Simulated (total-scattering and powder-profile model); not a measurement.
# Peak widths in the powder pattern of PbS: size and strain

PbS, orthorhombic, space group Pma2 (No. 28); a = 7.004 Å, b = 6.146 Å and c = 6.277 Å (computed by DFT). The lines were simulated for X-rays of 0.4138 Å with everything equal but the crystallites: large ones, ones of 100 nm and 20 nm, and ones with a microstrain of 0.4 %. The left panel shows the shape that the simulation gives one line, without its neighbours; the right one shows the widths of all lines.

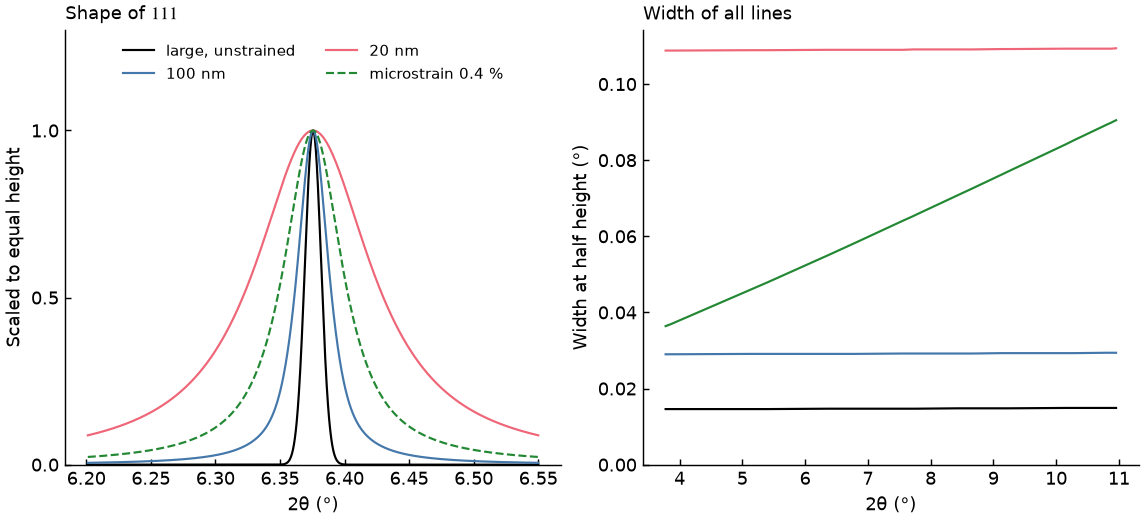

(111) at 6.4° is 0.015° wide for large, unstrained crystallites, which is the instrument's share, and 0.109° for crystallites of 20 nm. Scherrer's formula D = 0.9λ/(β cos θ), with the difference of 0.094° as β, gives 23 nm against the 20 nm put in; the two widths don't simply add, since the instrument's part is Gaussian and that of the size Lorentzian. Microstrain, a spread of the lattice constants, broadens lines by 4ε tan θ and so acts most at high angles (0.036° to 0.090° wide over this range at 0.4 %), while the size broadens them by 1/cos θ, nearly evenly at low angles. That difference tells the two apart. PbS normally takes another structure (Fm3̄m).
